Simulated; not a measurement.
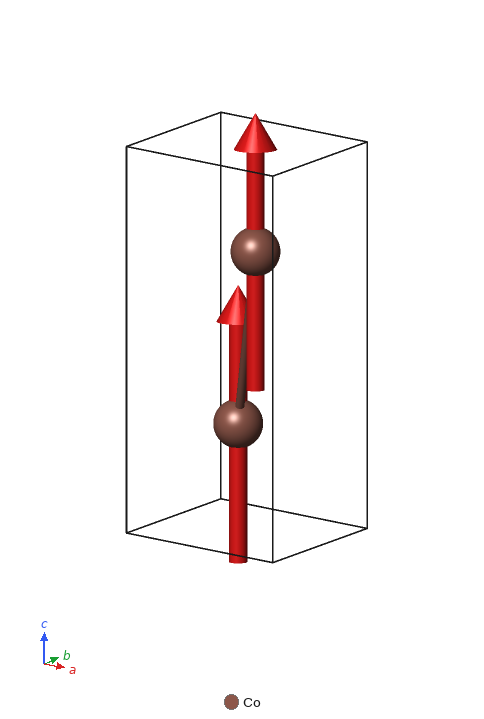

Crystal structure, ball-and-stick style, seen slightly off an axis. Thin lines show the simulation cell, with boundary atoms drawn in all their periodic places. Arrows are the site magnetic moments above 0.25 μB; longer means larger, in their computed directions (spin part only); red points roughly along the largest moment (counted as +), blue roughly against it and purple across it.

This is the state reached for Co. Results below were computed with DFT, BLYP, plane waves (420 eV) with PAW, fully relativistic with spin-orbit coupling; the settings were a 14×14×8 mesh of k-points, Fermi-Dirac smearing of 0.05 eV, spinor wavefunctions.

Classify the order and state the moments.

Ferromagnetic (within this cell). Site moments: 2 Co +1.6 μB. The net spin moment of the whole cell is 3.2 μB.

Starting structure: a structure as deposited in the Crystallography Open Database. Earlier steps of the study may have refined or changed the cell and positions. The program was used for an electronic-structure calculation on it.

Run time: the run behind this (2 atoms in its input) needed 7.6 s on 4 threads (processor not recorded). The program was a development build.
